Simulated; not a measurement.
# The hydrogen interstitial H_i (antibonding, by N) in GaN (F-43m) at charge −1

Wanted: the geometry of H_i (antibonding, by N) at charge −1 in GaN (F-43m), and the states that it brings. We take a cell of 54 host atoms with 1 H put in.

Calculated with an electronic-structure code; plane-wave PAW DFT, r2SCAN; relaxation and single points of a defect supercell at fixed charge in a uniform background.

**1. Starting point**

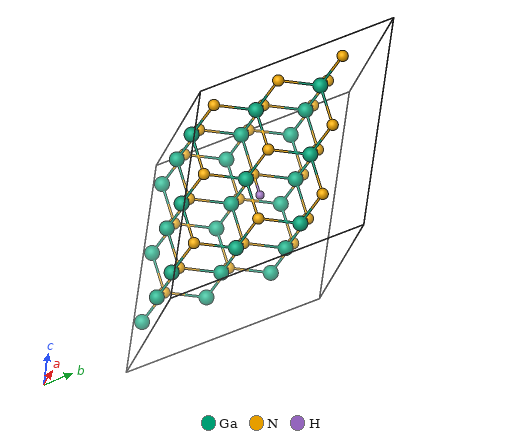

Start, viewed from a free direction; gallium teal, nitrogen orange, hydrogen purple.

The cell holds 55 atoms: 27 Ga, 27 N and 1 H. Cell: a = 9.399 Å, b = 9.399 Å, c = 9.399 Å, α = 60.0°, β = 60.0°, γ = 60.0°. It derives from GaN (space group F-43m). Nearest the centre at fractional (0.461, 0.461, 0.285): H55 at 0.00 Å, N28 at 1.01 Å, Ga27 at 1.85 Å, Ga33 at 1.85 Å, Ga45 at 1.85 Å, N26 at 2.38 Å, N44 at 2.38 Å, N32 at 2.38 Å. The cell carries charge −1.

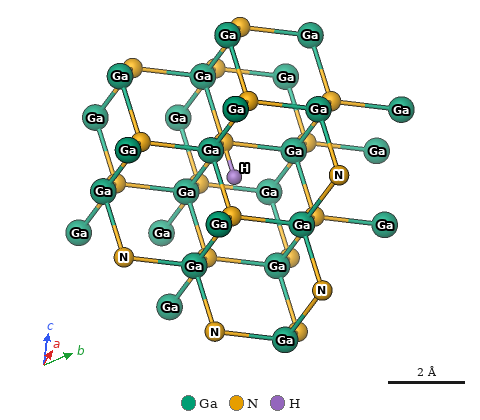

The atoms within 5 Å of the centre.

As a file:

```xyz
55
Lattice="0.0000 6.6461 6.6461 6.6461 0.0000 6.6461 6.6461 6.6461 0.0000" Properties=species:S:1:pos:R:3 pbc="T T T"
Ga    0.0000    0.0000    0.0000
N     1.1077    1.1077    1.1077
Ga    2.2154    2.2154    0.0000
N     3.3230    3.3230    1.1077
Ga    4.4307    4.4307    0.0000
N     5.5384    5.5384    1.1077
Ga    2.2154    0.0000    2.2154
N     3.3230    1.1077    3.3230
Ga    4.4307    2.2154    2.2154
N     5.5384    3.3230    3.3230
Ga    6.6461    4.4307    2.2154
N     7.7538    5.5384    3.3230
Ga    4.4307    0.0000    4.4307
N     5.5384    1.1077    5.5384
Ga    6.6461    2.2154    4.4307
N     7.7538    3.3230    5.5384
Ga    8.8614    4.4307    4.4307
N     9.9691    5.5384    5.5384
Ga    0.0000    2.2154    2.2154
N     1.1077    3.3230    3.3230
Ga    2.2154    4.4307    2.2154
N     3.3230    5.5384    3.3230
Ga    4.4307    6.6461    2.2154
N     5.5384    7.7538    3.3230
Ga    2.2154    2.2154    4.4307
N     3.3230    3.3230    5.5384
Ga    4.4307    4.4307    4.4307
N     5.5384    5.5384    5.5384
Ga    6.6461    6.6461    4.4307
N     7.7538    7.7538    5.5384
Ga    4.4307    2.2154    6.6461
N     5.5384    3.3230    7.7538
Ga    6.6461    4.4307    6.6461
N     7.7538    5.5384    7.7538
Ga    8.8614    6.6461    6.6461
N     9.9691    7.7538    7.7538
Ga    0.0000    4.4307    4.4307
N     1.1077    5.5384    5.5384
Ga    2.2154    6.6461    4.4307
N     3.3230    7.7538    5.5384
Ga    4.4307    8.8614    4.4307
N     5.5384    9.9691    5.5384
Ga    2.2154    4.4307    6.6461
N     3.3230    5.5384    7.7538
Ga    4.4307    6.6461    6.6461
N     5.5384    7.7538    7.7538
Ga    6.6461    8.8614    6.6461
N     7.7538    9.9691    7.7538
Ga    4.4307    4.4307    8.8614
N     5.5384    5.5384    9.9691
Ga    6.6461    6.6461    8.8614
N     7.7538    7.7538    9.9691
Ga    8.8614    8.8614    8.8614
N     9.9691    9.9691    9.9691
H     4.9529    4.9529    6.1239
```

The host's dielectric constants go in as inputs: 6.00 for the electrons alone, 10.56 with the ions, computed on the host (DFPT, PBEsol, on the r2SCAN cell), and a cell off the functional's own equilibrium shifts the ionic part.

The relaxed host is scaled by −1.5 % along all axes; the dielectric constants are those of the unstrained host.

The cell's shortest repeat is 9.4 Å.

Spin is on, and the cell's moment is fixed at 2 μB.

**2. Geometry, r2SCAN**

Random displacements of about 0.05 Å break the site symmetry at the start, so that the relaxation can reach a distorted minimum if there is one. Forces are taken on a 2×2×2 shifted mesh. The cell holds 1 electron more than the neutral one, with a uniform background that keeps it neutral on the whole. The moment is locked at 2 μB to get this spin state; other moments, where tried, are runs of their own.

The input, qm1_M2.relax/input.yaml:

```yaml
crystal:
  lattice:
    - [0.0, 6.64608147, 6.64608147]
    - [6.64608147, 0.0, 6.64608147]
    - [6.64608147, 6.64608147, 0.0]
  atoms:
    - { symbol: Ga, position: [0.0, 0.0, 0.0] }
    - { symbol: "N", position: [0.08333333, 0.08333333, 0.08333333] }
    - { symbol: Ga, position: [0.0, 0.0, 0.33333333] }
    - { symbol: "N", position: [0.08333333, 0.08333333, 0.41666667] }
    - { symbol: Ga, position: [0.0, 0.0, 0.66666667] }
    - { symbol: "N", position: [0.08333333, 0.08333333, 0.75] }
    - { symbol: Ga, position: [0.0, 0.33333333, 0.0] }
    - { symbol: "N", position: [0.08333333, 0.41666667, 0.08333333] }
    - { symbol: Ga, position: [0.0, 0.33333333, 0.33333333] }
    - { symbol: "N", position: [0.08333333, 0.41666667, 0.41666667] }
    - { symbol: Ga, position: [0.0, 0.33333333, 0.66666667] }
    - { symbol: "N", position: [0.08333333, 0.41666667, 0.75] }
    - { symbol: Ga, position: [0.0, 0.66666667, 0.0] }
    - { symbol: "N", position: [0.08333333, 0.75, 0.08333333] }
    - { symbol: Ga, position: [0.0, 0.66666667, 0.33333333] }
    - { symbol: "N", position: [0.08333333, 0.75, 0.41666667] }
    - { symbol: Ga, position: [0.0, 0.66666667, 0.66666667] }
    - { symbol: "N", position: [0.08333333, 0.75, 0.75] }
    - { symbol: Ga, position: [0.33333333, 0.0, 0.0] }
    - { symbol: "N", position: [0.41666667, 0.08333333, 0.08333333] }
    - { symbol: Ga, position: [0.33333333, 0.0, 0.33333333] }
    - { symbol: "N", position: [0.41666667, 0.08333333, 0.41666667] }
    - { symbol: Ga, position: [0.33333333, 0.0, 0.66666667] }
    - { symbol: "N", position: [0.41666667, 0.08333333, 0.75] }
    - { symbol: Ga, position: [0.33333333, 0.33333333, 0.0] }
    - { symbol: "N", position: [0.41666667, 0.41666667, 0.08333333] }
    - { symbol: Ga, position: [0.33333333, 0.33333333, 0.33333333] }
    - { symbol: "N", position: [0.41666667, 0.41666667, 0.41666667] }
    - { symbol: Ga, position: [0.33333333, 0.33333333, 0.66666667] }
    - { symbol: "N", position: [0.41666667, 0.41666667, 0.75] }
    - { symbol: Ga, position: [0.33333333, 0.66666667, 0.0] }
    - { symbol: "N", position: [0.41666667, 0.75, 0.08333333] }
    - { symbol: Ga, position: [0.33333333, 0.66666667, 0.33333333] }
    - { symbol: "N", position: [0.41666667, 0.75, 0.41666667] }
    - { symbol: Ga, position: [0.33333333, 0.66666667, 0.66666667] }
    - { symbol: "N", position: [0.41666667, 0.75, 0.75] }
    - { symbol: Ga, position: [0.66666667, 0.0, 0.0] }
    - { symbol: "N", position: [0.75, 0.08333333, 0.08333333] }
    - { symbol: Ga, position: [0.66666667, 0.0, 0.33333333] }
    - { symbol: "N", position: [0.75, 0.08333333, 0.41666667] }
    - { symbol: Ga, position: [0.66666667, 0.0, 0.66666667] }
    - { symbol: "N", position: [0.75, 0.08333333, 0.75] }
    - { symbol: Ga, position: [0.66666667, 0.33333333, 0.0] }
    - { symbol: "N", position: [0.75, 0.41666667, 0.08333333] }
    - { symbol: Ga, position: [0.66666667, 0.33333333, 0.33333333] }
    - { symbol: "N", position: [0.75, 0.41666667, 0.41666667] }
    - { symbol: Ga, position: [0.66666667, 0.33333333, 0.66666667] }
    - { symbol: "N", position: [0.75, 0.41666667, 0.75] }
    - { symbol: Ga, position: [0.66666667, 0.66666667, 0.0] }
    - { symbol: "N", position: [0.75, 0.75, 0.08333333] }
    - { symbol: Ga, position: [0.66666667, 0.66666667, 0.33333333] }
    - { symbol: "N", position: [0.75, 0.75, 0.41666667] }
    - { symbol: Ga, position: [0.66666667, 0.66666667, 0.66666667] }
    - { symbol: "N", position: [0.75, 0.75, 0.75] }
    - { symbol: H, position: [0.460716, 0.460716, 0.284518] }
  host:
    repeats: [3, 3, 3]
    atoms:
      - { symbol: Ga, position: [0.0, 0.0, 0.0] }
      - { symbol: "N", position: [0.25, 0.25, 0.25] }
total_charge: -1
basis:
  ecutwfc: 500
  xc_grid: 2
hamiltonian:
  xc: r2scan
  pseudopotentials: { kind: paw, paw: { folder: soft_1 } }
kpoints:
  mp_grid: { grid: [2, 2, 2], shift: [0.5, 0.5, 0.5] }
magnetization:
  spin_polarized: true
  initial_magnetization: 2
  spin_locking: { lock_magnetization: hard }
scf:
  occupations: { method: fixed }
  max_iter: 100
output:
  forces: true
  charged_corrections:
    epsilon: 6.0
    static_epsilon: 10.56
    defect_position: [0.460716, 0.460716, 0.284518]
relax:
  f_tol: 0.02
  max_steps: 80
  random_displacement: { amplitude: 0.05, seed: 7831 }
checkpoint:
  write: "../qm1_M2.relax.run"
  compress: false
  write_wavefunctions: true
  write_every: 100000
```

The run is started by

```bash
> dft run input.yaml --threads 4 --pin off --max-ram 7536MiB --backend cpu --events-out ev --progress --plain --runs-dir out
```

Numbers of over 12 decimals in the logs are rounded to 6 here.

Log:

```text
[... repeated set-up lines and file paths are left out, and long positions are rounded to six places ...]
Warning: This run holds its total moment fixed (magnetization.spin_locking.lock_magnetization: hard) and mixes its density by anderson or broyden (scf.mixing.algorithm, typed or taken by auto). [...]
Engine: dft, aarch64-unknown-linux-gnu
Pseudopotentials: kind: paw
Pseudopotential: Ga, paw, valence charge 13, recommended cutoff 500 eV (meta_gga), soft_1/Ga.paw
Pseudopotential: N, paw, valence charge 5, recommended cutoff 500 eV (meta_gga), soft_1/N.paw
Pseudopotential: H, paw, valence charge 1, recommended cutoff 500 eV (meta_gga), soft_1/H.paw
Functional definition: r2SCAN
  parameter k0 = 0.174
  parameter k1 = 0.065
  parameter a1 = 4.9479
  exchange = r2scan_x(k0 = k0, k1 = k1, a1 = a1)
  correlation = r2scan_c
Crystal: 55 atoms, lattice volume = 587.120 Å³
Basis set: ecut = 500 eV, 15009 PW (Γ), exchange–correlation on 144×144×144 points (8 copies of the dense FFT grid, shifted against one another)
Bands: 300, of which v1, the nominal top of the filled ones, is band 244 counted from 1 (243 counted from 0)
Symmetry: 1 space group operations
k-points: 4 of 8 (time reversal used)
Non-local potential: Ga, projectors of the file, l = 0: 2, l = 1: 2, l = 2: 3, l = 3: 1
Non-local potential: N, projectors of the file, l = 0: 2, l = 1: 2, l = 2: 1
Non-local potential: H, projectors of the file, l = 0: 2, l = 1: 1
PAW form: soft (Blöchl's): semilocal exchange-correlation on the pseudo side does not see the compensation charge
PAW frozen core: Ga, regenerated for the run's functional (the file was generated under x = pbe(κ = 0.804, μ = 0.219515), c = pbe(β = 0.066725))
PAW frozen core: N, regenerated for the run's functional (the file was generated under x = pbe(κ = 0.804, μ = 0.219515), c = pbe(β = 0.066725))
PAW one-centre angular grid: Ga, 590 points (default); XC on 160 Gauss nodes
PAW one-centre angular grid: N, 302 points (default); XC on 160 Gauss nodes
PAW one-centre angular grid: H, 302 points (default); XC on 160 Gauss nodes
Initial density: superposition of atomic densities (chi_scale 0.1, normalization cell, long waves kept (reshape's long-wave potential 0.04 eV rms))
Starting moments: Σ|m| = 2 μB on 55 of 55 sites
Initial wavefunctions: pseudopotential atomic-orbital guess
Functional: x = r2scan, c = r2scan; τ floored in thin density (d = 2e-4 eV/Å³)
SCF iter   1: F=—  HF=-112769.331451 eV  |F-HF|=—  |Δ(HF+E_count)|=         —  Δρ=6.04e-2 (↑5.64e-2 ↓6.04e-2)  dr2=7.00e1  dr2_τ=2.30e0  dr2_m=9.99e-2  M=2.000 μB ∫|m|=2.067 μB  β_m=1.20  ethr=3.10e-3  ⟨swp⟩=4.0  Hψ=6374  notcnv=0  defer=410
preconditioner: auto → Resta (q_TF=auto, 2.645 Å⁻¹)  ε∞=4.5  [insulator: Δε(μ)=0.023 eV  Ē_g=18.142 eV  n_scr=168 (ndim 8)  ℏωp=33.9 eV  f_vac=0.000  ε∞_Penn≈4.5]
spin=Collinear: Resta preconditioning applied to the charge; magnetization (m = ρ↑ − ρ↓) channel mixes plain (no charge-response kernel on spin).
SCF iter   2: F=—  HF=-112758.289159 eV  |F-HF|=—  |Δ(HF+E_count)|=    1.10e1  Δρ=3.70e-2 (↑3.70e-2 ↓3.61e-2)  dr2=2.38e1  dr2_τ=1.11e-1  dr2_m=8.84e-3  M=2.000 μB ∫|m|=2.050 μB  β_m=1.20  ethr=3.10e-3  ⟨swp⟩=2.0  Hψ=4544  notcnv=0  defer=409  κ⁻¹=1.0e0(r=1)
SCF iter   3: F=—  HF=-112756.790315 eV  |F-HF|=—  |Δ(HF+E_count)|=    1.50e0  Δρ=1.81e-2 (↑1.67e-2 ↓1.81e-2)  dr2=3.83e0  dr2_τ=2.19e-2  dr2_m=9.09e-3  M=2.000 μB ∫|m|=2.044 μB  β_m=1.20  ethr=3.10e-3  ⟨swp⟩=2.0  Hψ=4002  notcnv=0  defer=418  κ⁻¹=8.3e-2(r=2)
SCF iter   4: F=—  HF=-112756.908193 eV  |F-HF|=—  |Δ(HF+E_count)|=   1.18e-1  Δρ=1.02e-2 (↑1.02e-2 ↓9.76e-3)  dr2=1.19e0  dr2_τ=1.22e-2  dr2_m=1.49e-3  M=2.000 μB ∫|m|=2.040 μB  β_m=1.20  ethr=7.84e-4  ⟨swp⟩=2.0  Hψ=2730  notcnv=0  defer=427  κ⁻¹=9.5e-3(r=3)
SCF iter   5: F=—  HF=-112756.870645 eV  |F-HF|=—  |Δ(HF+E_count)|=   3.75e-2  Δρ=2.26e-3 (↑2.26e-3 ↓1.68e-3)  dr2=5.39e-2  dr2_τ=5.74e-4  dr2_m=1.93e-3  M=2.000 μB ∫|m|=2.043 μB  β_m=1.20  ethr=2.44e-4  ⟨swp⟩=2.0  Hψ=2601  notcnv=0  defer=428  κ⁻¹=1.1e-3(r=4)
SCF iter   6: F=—  HF=-112756.891797 eV  |F-HF|=—  |Δ(HF+E_count)|=   2.12e-2  Δρ=1.69e-3 (↑1.59e-3 ↓1.69e-3)  dr2=2.73e-2  dr2_τ=1.97e-4  dr2_m=4.27e-5  M=2.000 μB ∫|m|=2.050 μB  β_m=1.20  ethr=1.10e-5  ⟨swp⟩=2.4  Hψ=3256  notcnv=0  defer=432  κ⁻¹=1.3e-4(r=5)
SCF iter   7: F=—  HF=-112756.918408 eV  |F-HF|=—  |Δ(HF+E_count)|=   2.66e-2  Δρ=5.38e-4 (↑5.38e-4 ↓4.75e-4)  dr2=2.65e-3  dr2_τ=2.44e-5  dr2_m=6.47e-5  M=2.000 μB ∫|m|=2.050 μB  β_m=1.20  ethr=5.59e-6  ⟨swp⟩=2.1  Hψ=3975  notcnv=0  defer=432  κ⁻¹=2.4e-5(r=6)
SCF iter   8: F=—  HF=-112756.919124 eV  |F-HF|=—  |Δ(HF+E_count)|=   7.16e-4  Δρ=2.03e-4 (↑1.94e-4 ↓2.03e-4)  dr2=4.91e-4  dr2_τ=3.57e-6  dr2_m=3.68e-6  M=2.000 μB ∫|m|=2.049 μB  β_m=1.20  ethr=5.43e-7  ⟨swp⟩=2.0  Hψ=4368  notcnv=0  defer=432  κ⁻¹=7.9e-6(r=7)
SCF iter   9: F=—  HF=-112756.919267 eV  |F-HF|=—  |Δ(HF+E_count)|=   1.44e-4  Δρ=9.59e-5 (↑9.59e-5 ↓9.49e-5)  dr2=1.06e-4  dr2_τ=1.08e-6  dr2_m=1.40e-6  M=2.000 μB ∫|m|=2.049 μB  β_m=1.20  ethr=1.01e-7  ⟨swp⟩=2.5  Hψ=3914  notcnv=0  defer=432  κ⁻¹=2.8e-6(r=8)
[...]
relax step   9: F+E_penalty+E_count = -112759.52030220 eV  Δ(F+E_penalty+E_count) = -2.950e-4 eV  max|allowed force component| = 2.668e-2 eV/Å  Δτ_max = 0.0078 Å  (9 SCF iters, accepted)
[...]
relax step  10: F+E_penalty+E_count = -112759.52066717 eV  Δ(F+E_penalty+E_count) = -3.650e-4 eV  max|allowed force component| = 1.234e-2 eV/Å  Δτ_max = 0.0024 Å  (8 SCF iters, accepted)
NSCF: frozen V_eff on 4 k-points
the band table was solved once a step of the walk had ended and its energy, with any forces and stress, was formed, with the checks that follow a solve (9350 applications of the Hamiltonian). They found nothing against the state; [...]
iter 1 solved again at ethr=1.61e-12 eV; its pass at ethr=3.10e-3 eV (dr2=7.84e-9 eV) is discarded
SCF iter   1: F=—  HF=-112759.520667 eV  |F-HF|=—  |Δ(HF+E_count)|=         —  Δρ=6.65e-7 (↑6.64e-7 ↓6.65e-7)  dr2=7.83e-9  dr2_τ=4.81e-11  dr2_m=4.65e-11  M=2.000 μB ∫|m|=2.091 μB  β_m=1.20  ethr=1.61e-12  ⟨swp⟩=2.0  Hψ=8189  notcnv=0
SCF iter   2: F=-112759.520667 eV  HF=-112759.520667 eV  |F-HF|=7.93e-9  |Δ(HF+E_count)|=   8.31e-9  Δρ=5.26e-7 (↑5.09e-7 ↓5.26e-7)  dr2=4.71e-9  dr2_τ=2.57e-11  dr2_m=4.32e-12  M=2.000 μB ∫|m|=2.091 μB  ethr=1.60e-12  ⟨swp⟩=2.4  Hψ=4387  notcnv=0
SCF 11 converged in 2 iterations: F = -112759.520667 eV  dr2 = 4.71e-9
NSCF: frozen V_eff on 4 k-points
the band table was solved once a step of the walk had ended and its energy, with any forces and stress, was formed, with the checks that follow a solve (7094 applications of the Hamiltonian). They found nothing against the state; [...]
SCF converged after 2 iterations
Stability not checked: this state was not tested for a lower state beside it, because the mixer in use, unlike msr1, does not test its closes by its own steps (another_mixer; see scf.mixing.algorithm and scf.lower_state_search)
Magnetization: 2.0000 μB (245.0000 up, 243.0000 down)
Absolute magnetization: 2.0697 μB (∫|ρ↑−ρ↓|, with the PAW one-centre terms)
Spin contamination: 0.0046 ħ² per cell (⟨S²⟩ above its minimum at these occupations)
Per-site moments (μB) at R_I (Å): [(0.00307641, 0.790461), (0.013190, 0.788314), (0.00417261, 0.788314), [... 52 left out ...]
Free energy (F): -112759.520667 eV
Harris-Foulkes:  -112759.520667 eV  (|F-HF|=7.93e-9)
Internal energy: -112759.520667 eV  (E = F + TS)
E sigma→0 (E₀):  -112759.520667 eV
Fermi energy:    13.700615 (↑ 14.183240, ↓ 10.093284) eV
--- Per-component energies (eV) ---
  E_band       = -83.954494
  E_kinetic    = 6590.796103
  E_local      = -37169.389023  (includes V_loc(G=0)·N_el)
  E_nonlocal   = -1427.053139
  E_hartree    = 23878.860662
  E_xc         = -3171.830322
  E_vxc        = -3842.869159  (∫ρ·V_xc dr)
  E_paw        = -57818.688840  (= ΣΔE_a)
  E_vpaw       = -12202.608965  (= ΣTr[D̂ρ^β])
  E_aug_tail   = 0.000181  (compensation charges beyond the density's cutoff)
  E_vtau       = 209.448509  (kinetic-family band-sum trace: ∫τ·v_τ [+ j·A + Jᵃ·Aᵃ] dr)
  E_ewald      = -43623.785274
  E_core_change = -18.431014  (= ΣΔE_core)
  E_smearing   = -0.000000  (= −TS)
  E_closure    = -0.000000  (closes the sum)
  E_deformation_potential = -18.978570  (in the stress; not in F)
  Σ components = -112759.520667   (vs F -112759.520667, Δ=0.00e0)
--- Forces (eV/Å), atoms counted from 1 ---
  atom   1  Ga     0.00163502     0.00142686     0.00198762
  atom   2  N      0.00071698     0.00078187    -0.00119490
  [... 23 atoms left out ...]
  atom  26  N      0.00196783     0.00154006    -0.00022218
  atom  27  Ga    -0.01121457    -0.01202639    -0.00328410
  atom  28  N      0.00719755     0.00797825    -0.00089956
  [... 2 atoms left out ...]
  atom  31  Ga     0.00484010    -0.00011087     0.00048316
  atom  32  N      0.00151534     0.00116720    -0.00147887
  atom  33  Ga     0.00486817    -0.00204024     0.00465605
  [... 9 atoms left out ...]
  atom  43  Ga    -0.00039079     0.00574022     0.00050716
  atom  44  N      0.00200280     0.00164938    -0.00118222
  atom  45  Ga    -0.00053496     0.00316638     0.00426343
  [... 9 atoms left out ...]
  atom  55  H     -0.01234277    -0.01240651     0.00471112
  max |Σ_I F_I| component: 3.86e-3 eV/Å
--- Charged-cell corrections in eV (Makov–Payne, q = -1.000 e, ε = 10.560) ---
  F (periodic)     = -112759.520667  (uncorrected; the corrections below are reported, never added to it)
  E_corr1          = +0.235174  (monopole, q²α_M/2εL)
  F Makov-Payne    = -112759.285494  (F + E_corr1; no measured alignment; for a localised charge, not one spread in a band: unchecked)
  no potential alignment in this run, which stands beside a crystal: run the host's input off dft write-host-input, and read the two finished runs by dft place-levels (neither reads a slab, a wire or a sheet, whose cell leaves a vacuum)
--- Band table (eV; the first three rows and the last of 8) ---
  k-point 0 ↑: bands = ["-7.5661", "-6.8408", "-6.4104", "-6.2371", [... 292 left out ...] "20.6686", "20.7155", "20.7690", "20.9485"]
  k-point 1 ↑: bands = ["-7.5429", "-6.6999", "-6.5476", "-6.3925", [... 292 left out ...] "20.1186", "20.2566", "20.3847", "20.5224"]
  [... further k-points left out ...]
--- Relaxed structure (10 steps of the walk, 10 accepted, 0 SCFs on fresh bases) ---
  F+E_penalty+E_count = -112759.52066717 eV   max|allowed force component| = 1.234e-2 eV/Å
  atoms:
    - { symbol: Ga, position: [-0.000996, -0.001274, 0.003480] }
    - { symbol: N, position: [0.081768, 0.081500, 0.087642] }
    [... 23 atoms left out ...]
    - { symbol: N, position: [0.415427, 0.415147, 0.081493] }
    - { symbol: Ga, position: [0.326975, 0.326671, 0.334486] }
    - { symbol: N, position: [0.442413, 0.442106, 0.338663] }
    [... 2 atoms left out ...]
    - { symbol: Ga, position: [0.332012, 0.667098, 0.000147] }
    - { symbol: N, position: [0.415330, 0.753969, 0.081867] }
    - { symbol: Ga, position: [0.326965, 0.677069, 0.335277] }
    [... 9 atoms left out ...]
    - { symbol: Ga, position: [0.667372, 0.331745, 0.000126] }
    - { symbol: N, position: [0.754244, 0.415064, 0.081842] }
    - { symbol: Ga, position: [0.677396, 0.326673, 0.335243] }
    [... 9 atoms left out ...]
    - { symbol: H, position: [0.486683, 0.486375, 0.206070] }
```

Run time: 21 min. Hardware: 4 threads of Arm Neoverse V1, shared host; peak memory 5.9 GiB; 83 min of CPU time.

(Part 1 of 2 ends here.)

[Logs are printed without paths, hosts, clocks, repeated set-up lines and the standing remarks that a program may print on its own settings, such as how far it seeks lower states.]

[Hosts, paths, dates, database ids (printed as entryN), source tags and the programs' standing remarks are cut or masked in the printed files.]

[A defect's name tells the site on which it was built; relaxed atoms can leave that site.]

[For some hosts the program warned that the k-mesh of the response run may be too coarse for force constants and the static dielectric constant; such warnings are not shown here.]
